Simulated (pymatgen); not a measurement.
# Diffraction lines of YbCu₂Si₂

YbCu₂Si₂ (space group I4/mmm, No. 139); a = 4.037 Å and c = 9.803 Å (computed by DFT). This is a computed pattern, not a measured one: kinematic neutron intensities for neutrons of 2.41 Å from 10° to 120°, with the atoms at rest, nuclear scattering alone. Lines under 1 % of the strongest are left out.

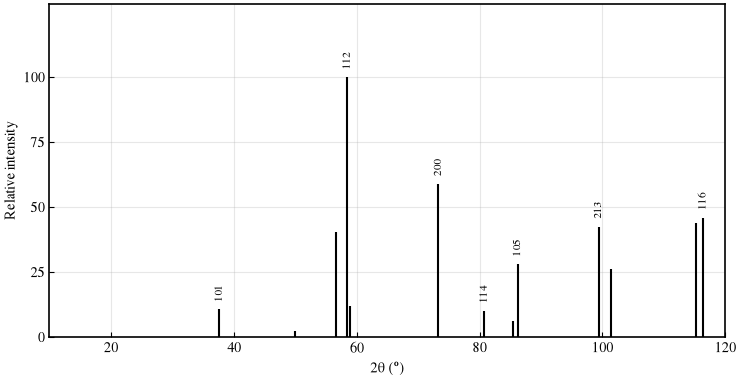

The strongest line is (112) at 2θ = 58.49°, which by Bragg's law belongs to a spacing of 2.467 Å. The next strongest, (200) at 73.32°, reaches 59 % of it. No line with an odd h + k + l appears, since the cell is body-centred. Eight lines reach a fifth of the strongest: (103), (112), (200), (105), (213), (204), (220) and (116). The first line, (101) at 37.67°, comes from the widest-spaced planes that reflect noticeably, 3.733 Å apart.

Measured cost: 2.3 s on 1 thread of Arm Neoverse N1, shared host (pymatgen, neutron powder pattern, YbCu2Si2).
